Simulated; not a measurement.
# Phonon dispersion of LiF by LDA and PBE

Griceite (LiF, space group Fm3̄m, No. 225). Each set was computed at the lattice constants that its functional gives at zero pressure. Both runs share their settings: phonons by linear response on a 4 × 4 × 4 mesh of wavevectors (a plane-wave cutoff of 420 eV and 12 × 12 × 12 k-points).

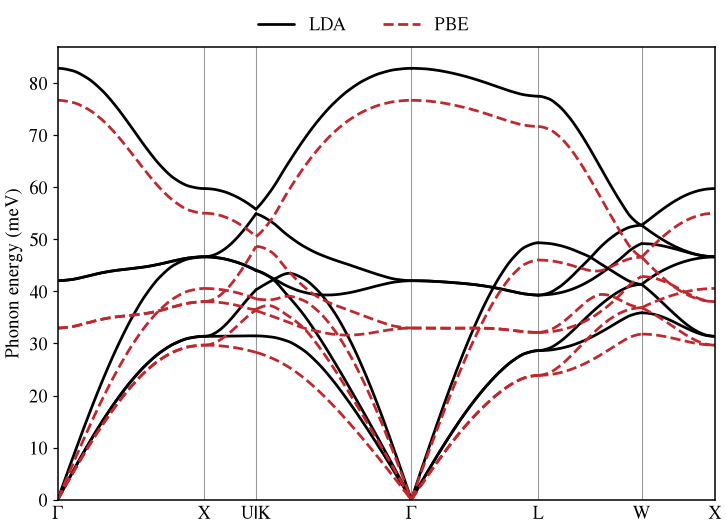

| functional | lattice constants | highest frequency on the path |
| --- | --- | --- |
| LDA | a = 3.909 Å | 82.8 meV |
| PBE | a = 4.068 Å | 76.7 meV |

LDA has the smaller cell and the higher top frequency, PBE the larger cell and the lower: 12.7 % more volume goes with a top frequency 7.4 % lower. At X the lowest branch lies at 31.4 meV (LDA) and 29.7 meV (PBE).

Measured cost of the runs behind these results (DFPT phonons, LiF, 2 atoms, k-mesh 12×12×12, cutoff 420 eV, q-mesh 4×4×4), on shared hosts:

| level | hardware | wall time |
| --- | --- | --- |
| LDA | 4 threads of Arm Neoverse V1 | 37 s |
| PBE | 4 threads of Arm Neoverse V2 | 31 s |
